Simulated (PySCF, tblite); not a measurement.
# perfluoropropane (C3F8): geometry, infrared bands, NMR shifts, spin-spin couplings and electronic excitations, part 1 of 2

Aim: predict the infrared bands, NMR shifts, spin-spin couplings and electronic excitations of perfluoropropane (C3F8) (`FC(F)(F)C(F)(F)C(F)(F)F`).

Computed with tblite 0.8.0 and PySCF 2.14.0, with density-fitted response routines of our own, on a single molecule in the gas phase. Atoms count from 0, in the outputs and in this text.

**Experimental background.**

From Wikipedia, Fluorine-19 nuclear magnetic resonance spectroscopy: 19F shift of F0, F2, F3, F8, F9, F10 against CFCl3 (phase not stated) -83 ppm.

NIST CCCBDB Release 22 (SRD 101), experimental polarizabilities reports, for the gas: polarisability 6.525 Å³.

The runs below are set against these values where they give the same quantity.

## Step 1: The molecule as given

11 atoms, charge 0, multiplicity 1; geometry from: force field or distance geometry start.

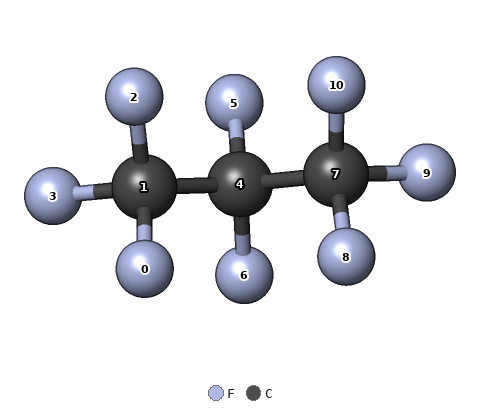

As it starts; fluorine light blue, carbon dark grey, atoms numbered; sticks join atoms by distance.

## Step 2: Optimising the geometry with GFN2-xTB

What the job is given:

```
{"job": {"kind": "relax", "xc": "GFN2-xTB", "basis": "xTB"}, "charge": 0, "multiplicity": 1}
F      1.031500     1.212700    -1.165600
C      1.183400     0.305800    -0.190400
F      1.411000     0.982900     0.970100
F      2.340200    -0.352700    -0.465200
C      0.023600    -0.652000    -0.068700
F      0.241000    -1.582500     0.894300
F     -0.132400    -1.349500    -1.239800
C     -1.201000     0.166100     0.234400
F     -1.477500     1.066000    -0.734000
F     -2.307700    -0.632600     0.344100
F     -1.106700     0.838400     1.394700
```

Run with:

```console
$ OMP_NUM_THREADS=2 python probes_run.py task.json out
```

The driver reads the jobs from task.json and runs them one after another.

Standard output:

```text
step      E/eV     max force
  0   -1204.15514    2.744
  1   -1204.33361    0.459
  2   -1204.34298    0.336
  3   -1204.35289    0.241
  4   -1204.35715    0.171
  5   -1204.36031    0.156
  6   -1204.36324    0.137
  7   -1204.36586    0.147
  8   -1204.36746    0.120
  9   -1204.36868    0.117
 10   -1204.37026    0.147
 11   -1204.37246    0.163
 12   -1204.37464    0.123
 13   -1204.37598    0.097
 14   -1204.37675    0.089
 15   -1204.37724    0.062
 16   -1204.37745    0.040
 17   -1204.37753    0.016
 18   -1204.37756    0.013
 19   -1204.37758    0.011
 20   -1204.37759    0.010
```

Relaxation path:

```csv
step,energy from step 0 (eV),largest force (eV/Å)
0,0.0000,2.7436
1,-0.1785,0.4595
2,-0.1878,0.3356
3,-0.1977,0.2407
4,-0.2020,0.1714
5,-0.2052,0.1556
6,-0.2081,0.1371
7,-0.2107,0.1466
8,-0.2123,0.1200
9,-0.2135,0.1168
10,-0.2151,0.1470
11,-0.2173,0.1626
12,-0.2195,0.1226
13,-0.2208,0.0971
14,-0.2216,0.0888
15,-0.2221,0.0622
16,-0.2223,0.0396
17,-0.2224,0.0162
18,-0.2224,0.0129
19,-0.2224,0.0114
20,-0.2224,0.0099
```

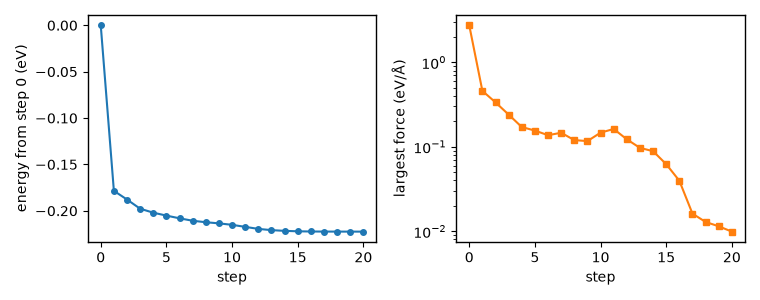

Energy and largest force along the relaxation.

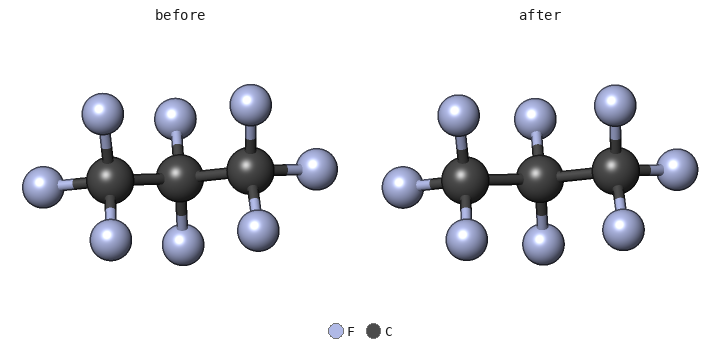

The geometry before (left) and after (right).

Close pairs (by a distance rule), those that changed most:

```csv
bond,before (Å),after (Å),change (Å)
C4–C7,1.504,1.559,+0.055
C1–C4,1.509,1.559,+0.050
C7–F9,1.369,1.325,-0.044
C1–F2,1.363,1.328,-0.035
C1–F3,1.359,1.325,-0.034
C4–F6,1.372,1.343,-0.029
C7–F8,1.351,1.328,-0.023
C7–F10,1.344,1.328,-0.016
```

The next job starts from the end point, and lists it.

## Step 3: Harmonic vibrations with GFN2-xTB

What the job is given:

```
{"job": {"kind": "ir", "xc": "GFN2-xTB", "basis": "xTB"}, "charge": 0, "multiplicity": 1}
F      1.106509     1.201160    -1.167685
C      1.271354     0.311017    -0.195882
F      1.483484     0.969140     0.937853
F      2.352399    -0.404844    -0.468483
C      0.023899    -0.615554    -0.073730
F      0.243618    -1.517305     0.897870
F     -0.135273    -1.289107    -1.225175
C     -1.288561     0.162427     0.245170
F     -1.559938     1.044087    -0.710205
F     -2.310449    -0.675528     0.338561
F     -1.181617     0.817178     1.395742
```

Standard output:

```text
mode    cm-1     km/mol
  1     -13.9      0.00
  2      54.2      0.04
  3     114.3      1.98
  4     167.5     10.52
  5     180.1      0.00
  6     225.2      5.04
  7     297.1      0.89
  8     312.0      0.00
  9     321.2      0.00
 10     347.3      0.08
 11     413.7     14.40
 12     472.4     21.07
 13     482.3     39.04
 14     502.7      0.00
 15     561.9      8.31
 16     592.7      6.85
 17     644.9     97.53
 18     718.9      6.69
 19     947.9    167.98
 20    1077.0    180.14
 21    1106.1     60.88
 22    1108.7      0.04
 23    1113.2     63.79
 24    1141.0    698.99
 25    1147.3    424.59
 26    1161.4    217.67
 27    1210.1      1.27
```

The strongest bands and the atoms that carry them (share of the mass-weighted mode):

```csv
cm⁻¹,km/mol,atoms
645,97.5,"F0 13 %, F10 13 %, F8 13 %, F2 13 %"
948,168.0,"C4 51 %, F3 12 %, F9 12 %"
1077,180.1,"C4 24 %, C7 19 %, C1 19 %"
1106,60.9,"C1 36 %, C7 36 %"
1113,63.8,"C4 73 %, F6 11 %, F5 11 %"
1141,699.0,"C1 36 %, C7 35 %"
1147,424.6,"C1 38 %, C7 37 %"
1161,217.7,"C4 32 %, C7 29 %, C1 29 %"
```

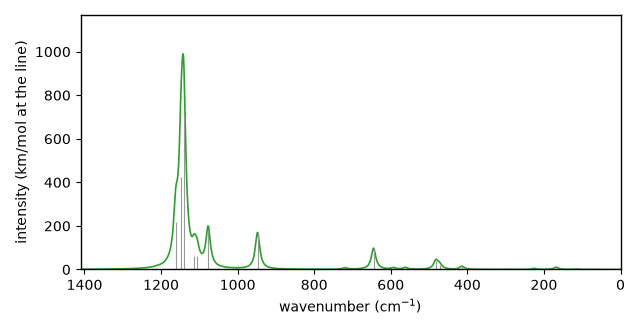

The infrared spectrum from these modes, unscaled. Lines are broadened to a width of 14 cm⁻¹ (Lorentzian).

## Step 4: Relaxing the molecule at PBE0-D3(BJ)/def2-SVP

What the job is given:

```
{"job": {"xc": "PBE0", "basis": "def2-SVP", "d3": "d3bj", "grid": 1, "shake": 0.01, "kind": "geom"}, "charge": 0, "multiplicity": 1}
F      1.126920     1.175600    -1.163500
C      1.265680     0.306490    -0.198040
F      1.463280     0.966820     0.929200
F      2.385630    -0.402590    -0.472010
C      0.021090    -0.622230    -0.084280
F      0.239710    -1.512490     0.895480
F     -0.125700    -1.291110    -1.224930
C     -1.273100     0.167880     0.240120
F     -1.561770     1.049490    -0.690850
F     -2.313150    -0.677960     0.348580
F     -1.190480     0.814260     1.404570
```

Standard output:

```text
step   0  E = -911.50103558  max force = 0.027785
step   1  E = -911.50225874  max force = 0.026206
step   2  E = -911.50448047  max force = 0.006957
step   3  E = -911.50470130  max force = 0.001940
step   4  E = -911.50475366  max force = 0.001075
step   5  E = -911.50475682  max force = 0.000463
step   6  E = -911.50475743  max force = 0.000178
optimisation converged
```

Run time: 42 s. Hardware: 2 threads of INTEL XEON PLATINUM 8581C at 2.10GHz, shared host; peak memory 0.67 GiB.

Along the way:

```csv
step,energy from step 0 (eV),largest force component (eV/Å)
0,0.0000,1.4288
1,-0.0333,1.3476
2,-0.0937,0.3577
3,-0.0997,0.0998
4,-0.1012,0.0553
5,-0.1013,0.0238
6,-0.1013,0.0092
```

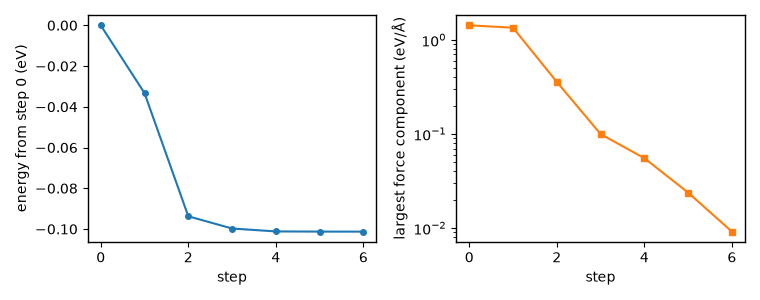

Energy and largest force along the relaxation.

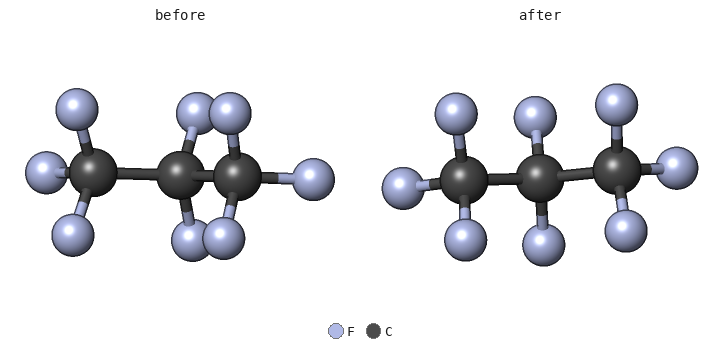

The geometry before (left) and after (right).

Close pairs (by a distance rule), those that changed most:

```csv
bond,before (Å),after (Å),change (Å)
C1–F3,1.354,1.323,-0.031
C7–F9,1.345,1.323,-0.022
F0–C1,1.306,1.324,+0.018
C1–C4,1.557,1.545,-0.012
C7–F10,1.334,1.324,-0.010
C7–F8,1.314,1.324,+0.010
C4–F6,1.330,1.336,+0.006
C4–C7,1.551,1.545,-0.005
```

The next job starts from the end point, and lists it.

```csv
at the end point,value
point group (found at 0.08 Å tolerance),C2v
"rotational constants (GHz, main isotopes)","1.689, 0.964, 0.909"
dipole moment (D),0.11
```

## Step 5: Shielding tensors: PBE0/pcSseg-1

What the job is given:

```
{"job": {"kind": "nmr", "xc": "PBE0", "basis": "pcSseg-1"}, "charge": 0, "multiplicity": 1}
F      1.231821     0.725726    -1.411785
C      1.271740    -0.104543    -0.380833
F      1.842578     0.507306     0.644547
F      1.993103    -1.164635    -0.706431
C     -0.153710    -0.567814    -0.004953
F     -0.053866    -1.400990     1.035481
F     -0.664726    -1.221907    -1.052084
C     -1.138654     0.559435     0.378927
F     -1.308469     1.389922    -0.638099
F     -2.304795     0.019687     0.694289
F     -0.679873     1.236959     1.420314
```

Method: GIAO PBE0/pcSseg-1 NMR shielding, non-relativistic, gas phase.

Standard output:

```text
coarse grid: 11952 points
cycle   1  E = -911.6896022688  dE =  2.222e+00  |g| = 1.401e+00  |ddm| = 2.966e+00
cycle   2  E = -911.2300770250  dE =  4.595e-01  |g| = 2.284e+00  |ddm| = 1.733e+00
cycle   3  E = -912.0093463784  dE = -7.793e-01  |g| = 7.766e-02  |ddm| = 1.102e+00
cycle   4  E = -912.0098165977  dE = -4.702e-04  |g| = 5.805e-02  |ddm| = 6.780e-02
cycle   5  E = -912.0103073625  dE = -4.908e-04  |g| = 1.252e-02  |ddm| = 3.288e-02
cycle   6  E = -912.0103274788  dE = -2.012e-05  |g| = 2.343e-03  |ddm| = 6.952e-03
cycle   7  E = -912.0103283238  dE = -8.450e-07  |g| = 7.617e-04  |ddm| = 1.896e-03
final grid: 126456 points
cycle   8  E = -912.1251714054  dE = -6.759e-05  |g| = 6.693e-03  |ddm| = 2.254e-02
cycle   9  E = -912.1251634756  dE =  7.930e-06  |g| = 1.014e-02  |ddm| = 8.567e-03
cycle  10  E = -912.1251790037  dE = -1.553e-05  |g| = 3.305e-04  |ddm| = 4.681e-03
cycle  11  E = -912.1251790188  dE = -1.513e-08  |g| = 1.880e-04  |ddm| = 3.449e-04
cycle  12  E = -912.1251790234  dE = -4.551e-09  |g| = 6.362e-05  |ddm| = 1.237e-04
cycle  13  E = -912.1251790239  dE = -5.625e-10  |g| = 1.090e-05  |ddm| = 3.876e-05
converged SCF energy = -912.1251790239

GIAO shielding tensors (ppm)
atom      isotropic    diamagn.    paramagn.     s11        s22        s33       span
  0 F      269.673     472.292    -202.618    199.094    270.025    339.901    140.807
  1 C       61.396     241.799    -180.403     49.494     65.303     69.390     19.897
  2 F      269.429     472.201    -202.771    198.859    270.234    339.196    140.337
  3 F      274.659     469.458    -194.799    202.239    269.784    351.954    149.716
  4 C       74.786     242.727    -167.941     57.139     82.211     85.010     27.871
  5 F      325.771     471.495    -145.724    237.335    355.346    384.631    147.296
  6 F      326.009     471.478    -145.469    237.866    355.261    384.900    147.034
  7 C       61.328     241.784    -180.456     49.411     65.207     69.365     19.954
  8 F      269.307     472.201    -202.894    198.586    270.010    339.325    140.740
  9 F      274.545     469.478    -194.932    202.041    269.648    351.947    149.907
 10 F      269.559     472.301    -202.742    198.913    270.044    339.721    140.808
```

Wall time 15 s (2 threads of INTEL XEON PLATINUM 8581C at 2.10GHz, shared host); peak memory 1.3 GiB.

Shifts follow as δ = σ(reference) − σ, with reference shieldings (ppm) from runs at the same level and on the same kind of geometry: 13C TMS 184.4, 19F CFCl3 177.2. The references are single molecules in the gas phase, so shifts against H2O, NH3, PH3, H3PO4 or CFCl3 are not on the usual liquid scales and can be off by tens of ppm. Atoms listed in one row are averaged.

```csv
atoms,environment,σ (ppm),δ (ppm),δ scaled to CDCl3,measured
"C1, C7",CF3 carbon,61.4,123.0,119.0,–
C4,fully substituted sp3 carbon bonded to 2 F,74.8,109.6,105.9,–
"F0, F2, F3, F8, F9, F10",fluorine of a CF3 group,271.2,-93.9,–,-83.0
"F5, F6",fluorine of a CF2 group,325.9,-148.6,–,–
```

The scaled column applies a straight-line fit of computed shieldings to shifts measured in CDCl3, and one for carbons that bear F (root-mean-square error 0.21 ppm for H, 2.0 ppm for C).

Measured data from: Wikipedia, Fluorine-19 nuclear magnetic resonance spectroscopy, against CFCl3.

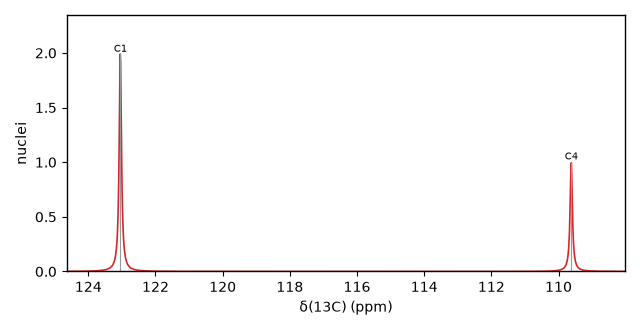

13C lines at the computed shifts, without couplings. Lines are broadened to a width of 0.08 ppm (Lorentzian).

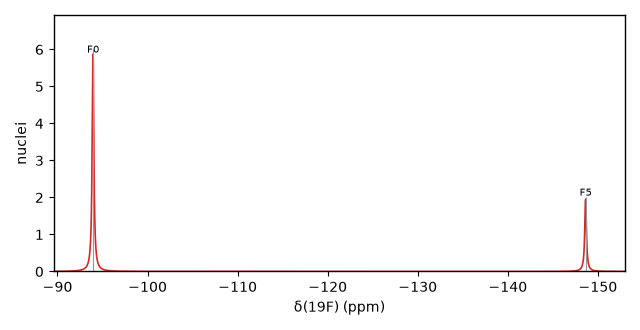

19F lines at the computed shifts, without couplings. Lines are broadened to a width of 0.22 ppm (Lorentzian).

The run also stored atomic charges by several schemes (e):

```csv
atoms,Mulliken,IAO,Hirshfeld,ESP fit
"F0, F2, F3, F8, F9, F10",-0.24,-0.26,-0.08,-0.13
"C1, C7",0.82,0.79,0.24,0.46
C4,0.34,0.49,0.13,0.06
"F5, F6",-0.26,-0.26,-0.07,-0.09
```

IAO charges:

```csv
atom,value (e)
F0,-0.26
C1,0.79
F2,-0.26
F3,-0.25
C4,0.49
F5,-0.26
F6,-0.26
C7,0.79
F8,-0.26
F9,-0.25
F10,-0.26
```

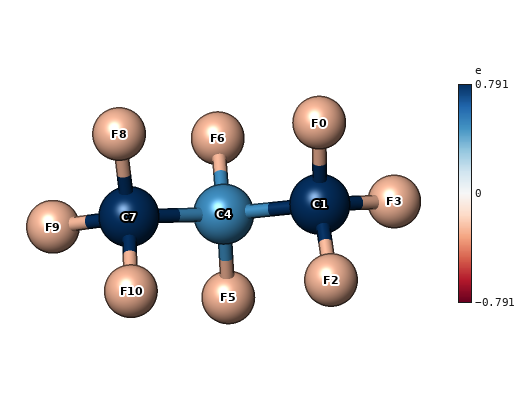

IAO charges, as colours on the atoms.

Mayer bond orders: F0–C1 1.03, C1–F2 1.03, C1–F3 1.02, C1–C4 0.88, C4–F5 0.97, C4–F6 0.97, C4–C7 0.88, C7–F8 1.03, C7–F9 1.02, C7–F10 1.03.

## Step 6: Indirect couplings: B3LYP/pcJ-1

Same as in step 5 but for these lines:

```diff
@@ -1,2 +1,2 @@
-{"job": {"kind": "nmr", "xc": "PBE0", "basis": "pcSseg-1"}, "charge": 0, "multiplicity": 1}
+{"job": {"kind": "j", "xc": "B3LYP", "basis": "pcJ-1"}, "charge": 0, "multiplicity": 1}
 F      1.231821     0.725726    -1.411785
```

Level: B3LYP/pcJ-1 indirect spin-spin coupling, non-relativistic, gas phase.

Standard output:

```text
coarse grid: 11952 points
cycle   1  E = -912.6163446245  dE =  2.141e+00  |g| = 1.479e+00  |ddm| = 3.040e+00
cycle   2  E = -911.9847352765  dE =  6.316e-01  |g| = 2.596e+00  |ddm| = 1.839e+00
cycle   3  E = -912.9560010701  dE = -9.713e-01  |g| = 8.317e-02  |ddm| = 1.191e+00
cycle   4  E = -912.9562765329  dE = -2.755e-04  |g| = 7.410e-02  |ddm| = 7.741e-02
cycle   5  E = -912.9570640291  dE = -7.875e-04  |g| = 1.303e-02  |ddm| = 3.894e-02
cycle   6  E = -912.9570839980  dE = -1.997e-05  |g| = 3.212e-03  |ddm| = 7.301e-03
cycle   7  E = -912.9570856346  dE = -1.637e-06  |g| = 8.483e-04  |ddm| = 2.305e-03
final grid: 126456 points
cycle   8  E = -913.0582421493  dE = -3.330e-04  |g| = 7.996e-03  |ddm| = 1.774e-02
cycle   9  E = -913.0582318732  dE =  1.028e-05  |g| = 1.150e-02  |ddm| = 8.434e-03
cycle  10  E = -913.0582497063  dE = -1.783e-05  |g| = 6.405e-04  |ddm| = 5.187e-03
cycle  11  E = -913.0582497593  dE = -5.296e-08  |g| = 2.912e-04  |ddm| = 5.132e-04
cycle  12  E = -913.0582497720  dE = -1.269e-08  |g| = 7.810e-05  |ddm| = 1.950e-04
cycle  13  E = -913.0582497728  dE = -7.856e-10  |g| = 1.297e-05  |ddm| = 4.364e-05
converged SCF energy = -913.0582497728

Indirect spin-spin couplings (Hz)
  i      j    bonds     total        FC       PSO       DSO        SD
  0 F    1 C    1   -355.298  -327.281   -37.836     1.694     8.124
  0 F    2 F    2     59.806    30.675   -20.709     0.055    49.786
  0 F    3 F    2     62.514    33.520   -21.774    -0.027    50.794
  0 F    4 C    2     44.709    43.874    -0.858     0.499     1.193
  0 F    5 F    3     19.744   -13.887    13.084    -1.416    21.963
  0 F    6 F    3    -15.675    -3.278   -11.144     0.611    -1.865
  0 F    7 C    3     -2.751    -2.906    -0.178     0.326     0.006
  0 F    8 F    4     23.856    30.986   -10.906     1.453     2.323
  0 F    9 F    4      0.714     1.509     0.504    -1.082    -0.217
  1 C    2 F    1   -355.096  -326.764   -38.082     1.695     8.055
  1 C    3 F    1   -360.333  -329.956   -39.656     1.670     7.609
  1 C    5 F    2     33.206    33.544    -2.088     0.548     1.202
  1 C    6 F    2     33.121    33.457    -2.111     0.547     1.228
  1 C    8 F    3     -2.654    -2.815    -0.155     0.313     0.003
  1 C    9 F    3      4.352     4.356     0.066    -0.161     0.092
  1 C   10 F    3     -2.760    -2.915    -0.177     0.326     0.006
  2 F    3 F    2     61.208    33.379   -22.728    -0.026    50.582
  2 F    4 C    2     44.144    43.334    -0.871     0.498     1.183
  2 F    5 F    3    -16.349    -3.365   -12.364     0.664    -1.284
  2 F    6 F    3     19.388   -13.987    13.082    -1.419    21.711
  2 F    7 C    3     -2.634    -2.794    -0.154     0.312     0.003
  2 F    9 F    4      0.744     1.723     0.286    -1.065    -0.200
  2 F   10 F    4     23.483    30.623   -10.899     1.453     2.307
  3 F    4 C    2     33.646    30.804     0.459     0.446     1.936
  3 F    5 F    3    -21.554    -6.423   -15.906     0.607     0.168
  3 F    6 F    3    -21.586    -6.180   -16.642     0.651     0.586
  3 F    7 C    3      4.350     4.354     0.066    -0.162     0.091
  3 F    8 F    4      0.744     1.719     0.288    -1.064    -0.199
  3 F    9 F    4      6.117     4.152    -1.429    -1.263     4.657
  3 F   10 F    4      0.704     1.501     0.504    -1.083    -0.218
  4 C    5 F    1   -325.274  -318.097   -20.784     1.638    11.969
  4 C    6 F    1   -325.239  -317.965   -20.850     1.637    11.939
  4 C    8 F    2     44.066    43.254    -0.871     0.498     1.185
  4 C    9 F    2     33.595    30.747     0.456     0.446     1.946
  4 C   10 F    2     44.880    44.059    -0.857     0.501     1.176
  5 F    6 F    2    269.733    43.512   139.222     0.217    86.782
  5 F    7 C    2     33.026    33.373    -2.114     0.546     1.221
  5 F    8 F    3     19.451   -13.994    13.099    -1.418    21.764
  5 F    9 F    3    -21.640    -6.272   -16.558     0.646     0.544
  5 F   10 F    3    -15.581    -3.167   -11.261     0.620    -1.773
  6 F    7 C    2     33.276    33.599    -2.085     0.547     1.214
  6 F    8 F    3    -16.152    -3.263   -12.201     0.658    -1.346
  6 F    9 F    3    -21.427    -6.346   -15.849     0.608     0.160
  6 F   10 F    3     19.675   -13.859    13.006    -1.416    21.944
  7 C    8 F    1   -355.784  -327.467   -38.073     1.693     8.063
  7 C    9 F    1   -360.521  -330.138   -39.663     1.670     7.611
  7 C   10 F    1   -355.448  -327.392   -37.875     1.694     8.125
  8 F    9 F    2     61.486    33.718   -22.910    -0.025    50.704
  8 F   10 F    2     59.374    29.605   -20.137     0.053    49.853
  9 F   10 F    2     62.423    33.499   -21.927    -0.024    50.875
```

It took 63 s on 2 threads of INTEL XEON PLATINUM 8581C at 2.10GHz, shared host; peak memory 1.2 GiB.

Couplings of 1 Hz or more, nine at most for each number of bonds, with means over like pairs (isotopes 13C, 19F):

```csv
pair,bonds,J (Hz),Fermi contact (Hz)
F0–C1,1,-357.1,-328.2
C4–F5,1,-325.3,-318.0
F5–F6,2,269.7,43.5
F0–F2,2,61.1,32.4
F0–C4,2,40.8,39.3
C1–F5,2,33.2,33.5
F0–F5,3,-6.0,-7.8
F0–F8,4,6.3,8.0
```

The response was solved for the nuclei of F alone, so couplings that need other nuclei can be missing.

(Continued in part 2 of 2.)

Hardware used for the timed runs behind this: 2 threads of Intel Xeon Platinum 8581C. The machines were shared with other jobs.
